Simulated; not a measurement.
# Band structure of InSe

A single layer of InSe with a hexagonal cell, 5.5 Å from its lowest to its highest nuclei, with a = 4.000 Å in the plane. These bands were computed with PBE and spin–orbit coupling (a plane-wave cutoff of 420 eV and 12 × 12 × 1 k-points). Dots are the computed points. Zero is the top of the valence band.

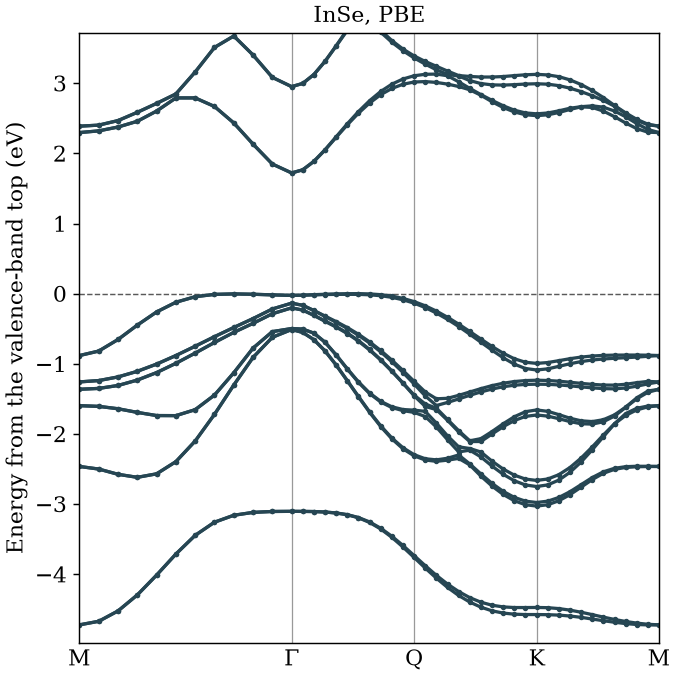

**Where on the path does the valence band peak?** Between Q and Γ (about 45 % of the way from Q). Another maximum, between Γ and M (about 27 % of the way from Γ), lies only 4 meV lower.

**Where is the bottom of the conduction band?** At Γ.

**Is the gap on this path direct, and how large is it?** Indirect, 1.72 eV; the smallest vertical gap is 1.75 eV.

PBE as a rule gives too small a gap, so the measured one is probably larger.

Cost of the run (SCF, fields at the nuclei and bands, PBE, spin-orbit, InSe, 4 atoms, k-mesh 12×12×1, cutoff 420 eV): 100 s of wall time on 4 threads of Arm Neoverse V1, shared host.
